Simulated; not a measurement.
# Quasiparticle gap of AlBO3 (R-3c)

Aim: the quasiparticle gap of AlBO3 (R-3c), starting from HSE06.

Main program and level: unnamed code; HSE06, then G0W0 on it, plane waves, PAW.

**1. Starting point**

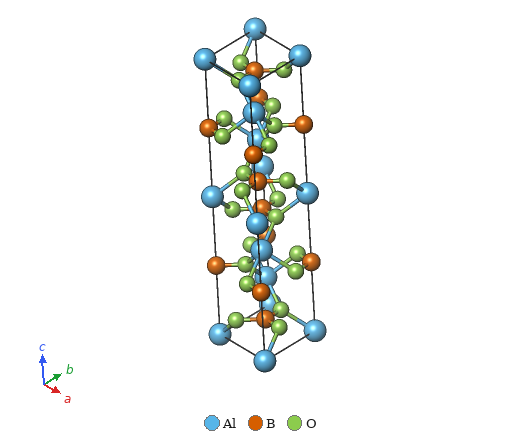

The cell as given, slightly off an axis (aluminium blue, boron orange, oxygen green). This picture shows the conventional cell, with its axes. Bonds to atoms that aren't drawn are left out. Some periodic images of atoms are drawn too.

The cell and positions come from the Crystallography Open Database and are kept as given unless a step says otherwise. The default PAW set here is soft_2. Its files were made with PBE.

**2. HSE06 levels on the mesh and at listed points**

HSE06 mixes in a quarter of exact exchange at short range.

This step: DFT, HSE06, plane waves, PAW.

Contents of input.yaml:

```yaml
crystal:
  lattice:
    - [2.2319, 1.2885880658, 4.5816666667]
    - [-2.2319, 1.2885880658, 4.5816666667]
    - [0.0, -2.5771761316, 4.5816666667]
  atoms:
    - { symbol: Al, position: [0.0, 0.0, 0.0] }
    - { symbol: Al, position: [0.5, 0.5, 0.5] }
    - { symbol: B, position: [0.25, 0.25, 0.25] }
    - { symbol: B, position: [0.75, 0.75, 0.75] }
    - { symbol: O, position: [0.94098, 0.55902, 0.25] }
    - { symbol: O, position: [0.25, 0.94098, 0.55902] }
    - { symbol: O, position: [0.55902, 0.25, 0.94098] }
    - { symbol: O, position: [0.05902, 0.44098, 0.75] }
    - { symbol: O, position: [0.75, 0.05902, 0.44098] }
    - { symbol: O, position: [0.44098, 0.75, 0.05902] }
kpoints:
  mp_grid: { grid: [4, 4, 4] }
  band_path:
    path:
      - [0.0, 0.0, 0.0]
      - [0.5, 0.5, 0.5]
      - [0.7805994236, 0.2194005764, 0.5]
      - [0.5, -0.2194005764, 0.2194005764]
      - [0.5, 0.0, 0.0]
      - [0.3597002882, -0.3597002882, 0.0]
      - [0.6402997118, 0.0, 0.3597002882]
      - [0.5, 0.0, 0.5]
      - [0.25, 0.25, 0.25]
      - [0.15, 0.15, 0.15]
    npoints: 1
hamiltonian:
  xc: hse06
scf:
  occupations: { method: fixed }
  n_extra_bands: 7
output:
  forces: true
  stress: true
  eigenvalues: true
  write_density: true
  write_potential: true
  elf: true
  volumetric_format: npy
```

Started as:

```bash
> dft run input.yaml --threads 3 --pin off --max-ram 64512MiB --backend cuda --events-out ev --progress --plain --runs-dir out --devices 1 --max-vram 24GiB  # rebuilt from the run's record
```

Numbers of over 12 decimals in the logs are rounded to 6 here.

Output:

```text
Warning: output.stress: scf.convergence.dr2_threshold = 1e-7 eV (the SCF's general default) is looser than the 1e-9 eV advised for a printed stress (1e-10 eV for each atom of the cell: 10). What an SCF threshold leaves in a stress goes as its square root, and in the free energy as the threshold itself, and one threshold admits the most on a small cell: [figures from the program's tests cut] Set scf.convergence.dr2_threshold to 1e-9 eV or tighter. The threshold is an SCF's pass mark: one that does not reach it within its budget of iterations ends unconverged, or closes short of it on a stop that the run arms, and scf.convergence.dr2_threshold's page says what that costs each kind of run
Warning: output.stress: scf.exx.energy_threshold = 1e-6 eV is looser than the 1e-7 eV advised for a stress under a hybrid functional (1e-8 eV for each atom of the cell: 10). Every SCF of the exchange loop can meet its threshold on dr2 while the loop round them stops early: no threshold on dr2 bounds what that leaves in the stress. Set scf.exx.energy_threshold to 1e-7 eV or tighter. The threshold is the loop's pass mark: a loop that does not reach it within its budget of cycles ends unconverged, and scf.exx.energy_threshold's page has the law
scf.n_extra_bands = 7 over 24 filled bands (N_el = 48.0): the run solves 31 bands
GPUs: using 1 of 1 available (devices: 1).
Engine: dft, x86_64-unknown-linux-gnu
Pseudopotentials: kind: paw
Pseudopotential: Al, paw, valence charge 3, recommended cutoff 420 eV (normal), Al.paw
Pseudopotential: B, paw, valence charge 3, recommended cutoff 420 eV (normal), B.paw
Pseudopotential: O, paw, valence charge 6, recommended cutoff 420 eV (normal), O.paw
Functional definition: HSE06
  parameter a = 0.25
  parameter omega = 0.11/bohr
  exchange = pbe_x - a*pbe_x_sr(omega) + a*exact_x_sr(omega)
  correlation = pbe_c
davidson cushion auto → on  (no smearing: the cushion is to keep the highest requested band from converging to the state above it; pin scf.eigensolver.cushion to override)
device memory: the entry about to start is reckoned to put 0.9 GiB on a device that reports 72.5 GiB free (of which the cap on the GPU budget leaves the run 24.0 GiB)
GPU FFT provider: cuFFT
GPU libraries: cuBLAS 13.8.1, cuFFT 12.4.0, cuSOLVER 12.3.2
Crystal: 10 atoms, lattice volume = 79.061 Å³
Basis set: ecut = 420 eV, 1539 PW (Γ), exchange–correlation on 72×72×72 points (8 copies of the dense FFT grid, shifted against one another)
Bands: 31, of which v1, the nominal top of the filled ones, is band 24 counted from 1 (23 counted from 0)
Symmetry: 12 space group operations
Space group: R-3c (ITA 167), of the structure as read, at distance tolerance 4.3e-5 Å
k-points: 13 of 64
Non-local potential: Al, projectors of the file, l = 0: 2, l = 1: 2, l = 2: 1
Non-local potential: B, projectors of the file, l = 0: 2, l = 1: 2, l = 2: 1
Non-local potential: O, projectors of the file, l = 0: 2, l = 1: 2, l = 2: 1
PAW form: soft (Blöchl's): semilocal exchange-correlation on the pseudo side does not see the compensation charge
PAW frozen core: Al, regenerated for the run's functional, and the local potential with it (the file was generated under x = pbe(κ = 0.804, μ = 0.219515), c = pbe(β = 0.066725))
PAW frozen core: B, regenerated for the run's functional, and the local potential with it (the file was generated under x = pbe(κ = 0.804, μ = 0.219515), c = pbe(β = 0.066725))
PAW frozen core: O, regenerated for the run's functional, and the local potential with it (the file was generated under x = pbe(κ = 0.804, μ = 0.219515), c = pbe(β = 0.066725))
PAW one-centre angular grid: Al, 110 points (default); XC on 64 Gauss nodes
PAW one-centre angular grid: B, 110 points (default); XC on 64 Gauss nodes
PAW one-centre angular grid: O, 110 points (default); XC on 96 Gauss nodes
Initial density: superposition of atomic densities (neutral atoms: chi_scale 0, normalization atom), corrected by the library's trained network
Initial wavefunctions: pseudopotential atomic-orbital guess
GPU buffer pool allocated for 46656 grid points (all kernels)
GPU transforms: local potential and band sums: pruned to the plane-wave sphere, on 36×36×36
Functional: x = pbe(κ = 0.804, μ = 0.219515), c = pbe(β = 0.066725), warm-up for x = pbe(κ = 0.804, μ = 0.219515) + 0.25 (exact − pbe) at short range (hse, ω = 0.207870 Å⁻¹), c = pbe(β = 0.066725); HSE06 as pw.x's `hse` composes it (authors' and Libxc's form: `xc: wpbeh`)
SCF iter   1: F=—  HF=-4803.403265 eV  |F-HF|=—  |Δ(HF+E_count)|=         —  Δρ=1.53e-3  dr2=5.50e-4  ethr=1.77e-3  ⟨swp⟩=2.0  Hψ=2963  notcnv=0
preconditioner: auto → none  [insulator: Δε(μ)=5.948 eV  Ē_g=16.908 eV  n_scr=20 (ndim 8)  ℏωp=28.9 eV  f_vac=0.000]
SCF iter   2: F=-4803.405718 eV  HF=-4803.405168 eV  |F-HF|=5.51e-4  |Δ(HF+E_count)|=   1.90e-3  Δρ=8.31e-4  dr2=1.44e-4  ethr=1.15e-6  ⟨swp⟩=5.6  Hψ=1527  notcnv=0
SCF 1 stopped early in 2 iterations: F = -4803.405718 eV  dr2 = 1.44e-4
  greatest PAW one-centre occupation: 0.861 electrons in one spin orbital (limit 2), on the O atom at site 9 (counted from 0), in its partial waves of l = 0
device memory: the entry about to start is reckoned to put 1.4 GiB (of the 1.5 GiB reckoned in all, the device holds 0.1 GiB already) on a device that reports 72.4 GiB free (of which the cap on the GPU budget leaves the run 24.0 GiB)
GPU FFT provider: cuFFT
GPU libraries: cuBLAS 13.8.1, cuFFT 12.4.0, cuSOLVER 12.3.2
Initial density: handed on by an earlier stage of this run
Initial wavefunctions: those handed on with the density
GPU buffer pool allocated for 46656 grid points (all kernels)
GPU transforms: local potential and band sums: pruned to the plane-wave sphere, on 36×36×36
Functional: x = pbe(κ = 0.804, μ = 0.219515) + 0.25 (exact − pbe) at short range (hse, ω = 0.207870 Å⁻¹), c = pbe(β = 0.066725); HSE06 as pw.x's `hse` composes it (authors' and Libxc's form: `xc: wpbeh`)
Exchange kernel: α = 0.2500, screened, ω = 0.2079 Å⁻¹, Wigner–Seitz truncation, v(0) = 1041.6592 eV·Å³, q-mesh 4×4×4, nearest image of the exchange supercell L = 17.86 Å, pair-density grid 24×24×24, without the augmentation charges, whose exchange is taken in its separable form by FFT convolution over the k-point mesh (sized by the pseudopotential files, 25×25×36 at the most), smooth part of the exact exchange by density-matrix convolution in up to 1.69 GiB of GPU memory as planned if the GPU has room (build and FFT work areas not counted)
Frozen-core exchange: fock
SCF iter   1: F=—  HF=-4804.071441 eV  |F-HF|=—  |Δ(HF+E_count)|=         —  Δρ=8.84e-3  dr2=3.98e-2  ethr=3.00e-6  ⟨swp⟩=7.8  Hψ=2189  notcnv=0
preconditioner: auto → none  [insulator: Δε(μ)=7.973 eV  Ē_g=19.530 eV  n_scr=20 (ndim 8)  ℏωp=28.9 eV  f_vac=0.000]
SCF iter   2: F=—  HF=-4804.057741 eV  |F-HF|=—  |Δ(HF+E_count)|=   1.37e-2  Δρ=4.45e-3  dr2=6.50e-3  ethr=3.00e-6  ⟨swp⟩=4.1  Hψ=1485  notcnv=0
SCF iter   3: F=—  HF=-4804.072719 eV  |F-HF|=—  |Δ(HF+E_count)|=   1.50e-2  Δρ=1.91e-3  dr2=2.64e-3  ethr=3.00e-6  ⟨swp⟩=4.0  Hψ=1283  notcnv=0
iter 4 solved again at ethr=5.41e-8 eV; its pass at ethr=3.00e-6 eV (dr2=2.60e-5 eV) is discarded
SCF iter   4: F=—  HF=-4804.071889 eV  |F-HF|=—  |Δ(HF+E_count)|=   8.30e-4  Δρ=2.65e-4  dr2=5.14e-5  ethr=5.41e-8  ⟨swp⟩=3.1  Hψ=2212  notcnv=0
SCF iter   5: F=—  HF=-4804.072080 eV  |F-HF|=—  |Δ(HF+E_count)|=   1.91e-4  Δρ=2.30e-4  dr2=3.38e-5  ethr=5.41e-8  ⟨swp⟩=4.6  Hψ=1353  notcnv=0
SCF iter   6: F=-4804.072071 eV  HF=-4804.072071 eV  |F-HF|=5.78e-8  |Δ(HF+E_count)|=   8.63e-6  Δρ=3.27e-5  dr2=1.56e-6  ethr=5.41e-8  ⟨swp⟩=3.0  Hψ=1129  notcnv=0
SCF 2 stopped early in 6 iterations: F = -4804.072071 eV  dr2 = 1.56e-6
  Residual-converged pass: ⟨swp⟩=3.6  Hψ=1133  notcnv=0  max |occ|·‖R‖ = 6.4e-6 eV (tolerance 6.7e-6 eV)  dr2=1.58e-6  dr2_onsite=9.42e-8  max |Δocc| = 0.0e0
  greatest PAW one-centre occupation: 0.865 electrons in one spin orbital (limit 2), on the O atom at site 7 (counted from 0), in its partial waves of l = 0
hybrid outer 1: dexx = +1.824e-2 eV, tail = 2.70e-5 eV
GPU FFT provider: cuFFT
GPU libraries: cuBLAS 13.8.1, cuFFT 12.4.0, cuSOLVER 12.3.2
GPU buffer pool allocated for 46656 grid points (all kernels)
GPU transforms: local potential and band sums: pruned to the plane-wave sphere, on 36×36×36
Exchange kernel: α = 0.2500, screened, ω = 0.2079 Å⁻¹, Wigner–Seitz truncation, v(0) = 1041.6592 eV·Å³, q-mesh 4×4×4, nearest image of the exchange supercell L = 17.86 Å, pair-density grid 24×24×24, without the augmentation charges, whose exchange is taken in its separable form by FFT convolution over the k-point mesh (sized by the pseudopotential files, 25×25×36 at the most), smooth part of the exact exchange by density-matrix convolution in up to 1.69 GiB of GPU memory as planned if the GPU has room (build and FFT work areas not counted)
Frozen-core exchange: fock
SCF iter   1: F=—  HF=-4804.072282 eV  |F-HF|=—  |Δ(HF+E_count)|=         —  Δρ=4.26e-5  dr2=6.89e-7  ethr=2.81e-7  ⟨swp⟩=3.1  Hψ=948  notcnv=0
preconditioner: auto → none  [insulator: Δε(μ)=7.930 eV  Ē_g=19.515 eV  n_scr=20 (ndim 8)  ℏωp=28.9 eV  f_vac=0.000]
SCF iter   2: F=—  HF=-4804.072283 eV  |F-HF|=—  |Δ(HF+E_count)|=   6.21e-7  Δρ=2.97e-5  dr2=4.53e-7  ethr=1.33e-9  ⟨swp⟩=5.2  Hψ=1582  notcnv=0
SCF iter   3: F=—  HF=-4804.072283 eV  |F-HF|=—  |Δ(HF+E_count)|=   1.37e-7  Δρ=7.36e-6  dr2=2.10e-8  ethr=9.05e-10  ⟨swp⟩=3.0  Hψ=1144  notcnv=0
SCF iter   4: F=-4804.072283 eV  HF=-4804.072283 eV  |F-HF|=3.35e-10  |Δ(HF+E_count)|=   3.57e-8  Δρ=1.75e-6  dr2=1.06e-9  ethr=4.05e-11  ⟨swp⟩=5.3  Hψ=1337  notcnv=0  defer=3
SCF 3 converged in 4 iterations: F = -4804.072283 eV  dr2 = 1.06e-9
  Residual-converged pass: ⟨swp⟩=3.0  Hψ=872  notcnv=0  max |occ|·‖R‖ = 9.5e-7 eV (tolerance 9.9e-7 eV)  dr2=1.06e-9  dr2_onsite=6.87e-11  max |Δocc| = 0.0e0
hybrid outer 2: dexx = +3.290e-7 eV, tail = 8.00e-9 eV, Δε = 1.29e-3 eV (about 2.57e-5 eV left of the loop's levels), ΔF = 3.25e-3 eV/Å (tail 2.68e-4)
device memory: the entry about to start is reckoned to put 0.6 GiB on a device that reports 77.4 GiB free (of which the cap on the GPU budget leaves the run 24.0 GiB)
NSCF: frozen V_eff on 10 k-points
hybrid SCF converged: 2 outer / 10 inner (+2 warm-up), last move |dexx| = 3.29e-7 eV, tail = 8.00e-9 eV
Stability not checked: this state was not tested for a lower state beside it, because the functional holds exact exchange (a hybrid, or Hartree-Fock), whose exchange loop this test does not read (fock_operator; see scf.lower_state_search)
Free energy (F): -4804.072283 eV
Frozen-core exchange: fock
Harris-Foulkes:  -4804.072283 eV  (|F-HF|=3.35e-10)
Internal energy: -4804.072283 eV  (E = F + TS)
E sigma→0 (E₀):  -4804.072283 eV
Fermi energy:    5.998465 eV
--- Per-component energies (eV) ---
  E_band       = -85.705714
  E_kinetic    = 1228.747559
  E_local      = -2072.377618  (includes V_loc(G=0)·N_el)
  E_nonlocal   = 323.035530
  E_hartree    = 733.033702
  E_xc         = -476.329282
  E_vxc        = -563.875721  (∫ρ·V_xc dr)
  E_exx        = -138.554352  (= α·E_x^exact, valence–valence)
  E_paw        = -2023.251476  (= ΣΔE_a)
  E_vpaw       = -190.208681  (= ΣTr[D̂ρ^β])
  E_aug_tail   = 0.015225  (compensation charges beyond the density's cutoff)
  E_ewald      = -2378.116803
  E_core_change = -0.274768  (= ΣΔE_core)
  E_smearing   = -0.000000  (= −TS)
  E_closure    = 0.000001  (closes the sum)
  Σ components = -4804.072283   (vs F -4804.072283, Δ=0.00e0)
--- Forces (eV/Å), atoms counted from 1 ---
  atom   1  Al     0.00000000     0.00000000     0.00000000
  atom   2  Al     0.00000000     0.00000000     0.00000000
  atom   3  B      0.00000000     0.00000000    -0.00000000
  atom   4  B     -0.00000000    -0.00000000     0.00000000
  atom   5  O      0.24618800    -0.00000000     0.00000000
  atom   6  O     -0.12309400     0.21320506    -0.00000000
  atom   7  O     -0.12309400    -0.21320506    -0.00000000
  atom   8  O     -0.24618800    -0.00000000    -0.00000000
  atom   9  O      0.12309400    -0.21320506     0.00000000
  atom  10  O      0.12309400     0.21320506     0.00000000
  max |Σ_I F_I| component: 5.55e-17 eV/Å
--- Stress (GPa, compression-positive) ---
       -2.062152      -0.000000      -0.000000
       -0.000000      -2.062152      -0.000000
       -0.000000       0.000000       0.359142
  P = ⅓ Tr σ = -1.2551 GPa (-12.551 kbar)
--- Band table (eV; the first three rows and the last of 13) ---
  k-point 0: bands = [... 20 lower, 4.8717, 5.1203, 5.9985, 5.9985, 14.1672, 14.4827, 16.8094, 19.1483, ... 3 higher]
  k-point 1: bands = [... 20 lower, 4.6602, 5.1851, 5.4247, 5.8567, 14.4125, 15.6604, 15.9562, 18.6204, ... 3 higher]
  k-point 2: bands = [... 20 lower, 4.5403, 4.5403, 5.6790, 5.6790, 14.9604, 14.9604, 17.7366, 17.7366, ... 3 higher]
  k-point 12: bands = [... 20 lower, 5.3283, 5.3283, 5.3283, 5.3283, 14.5444, 14.5444, 17.3900, 17.3900, ... 3 higher]
```

Elapsed: 23 s, on 1 × NVIDIA H100 80GB HBM3 (shared by 3 runs) with 3 threads of AMD EPYC 7R13 (Zen 3), shared host; peak memory 1.9 GiB; 43 s of CPU time.

This step gave:

```
gap                     : 7.930 eV
valence top at          : Γ
conduction bottom at    : k = (0.250, 0.250, 0.250)
least direct gap        : 8.046 eV
exact-exchange fraction : 0.25
```

Over mesh and listed points the gap is 7.930 eV, from k = Γ to k = (0.250, 0.250, 0.250). The least direct gap found is 8.046 eV, at k = (0.150, 0.150, 0.150). The program's warnings for this run: stress exchange threshold loose; stress scf threshold loose.

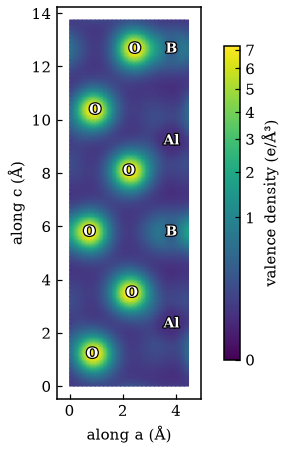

Valence density in the ac plane of the conventional cell at fractional y = 0.000, with atoms of Al and B and O within 0.2 Å of it. It is the smooth field of the valence electrons, not physical close to the nuclei. The map starts off the cell's origin, so that atoms lie inside it. The colour scale is stretched toward low values.

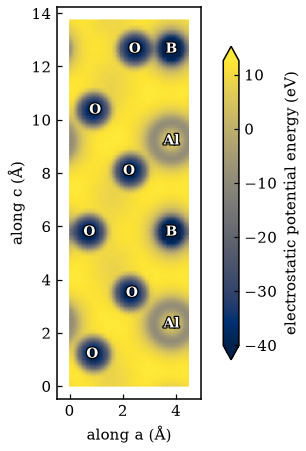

Electrostatic potential energy in the ac plane of the conventional cell at fractional y = 0.000, with atoms of Al and B and O within 0.2 Å of it. With pseudopotentials it is smooth inside the atoms' cores, unlike the true potential. The map starts off the cell's origin, so that atoms lie inside it.

[end of part 1 of 2]

[Paths, hosts, dates, memory and timing lines, banners, echoed tables and standing remarks are left out of the program output.]

[Logs are printed without paths, hosts, clocks, repeated set-up lines and the standing remarks that a program may print on its own settings, such as how far it seeks lower states.]

[Runs of the session that timed out or met a known fault of the program may be left out.]

[Cells called generated may have been cut or substituted from an entry of the Crystallography Open Database or the Materials Project.]

[Hosts, paths, dates, database ids (printed as entryN), source tags and the programs' standing remarks are cut or masked in the printed files.]

[Where an RPA ε∞ is given, it is that of the G0W0 mesh and is not shown converged in it. Names of k-points follow the symmetry that the program found, which can be lower than the space group named. Band edges on a path are those of the sampled points; other points can move an edge, and change direct to indirect where valleys lie close.]

[Hybrid gaps are those of their k-mesh and are not shown converged in it.]
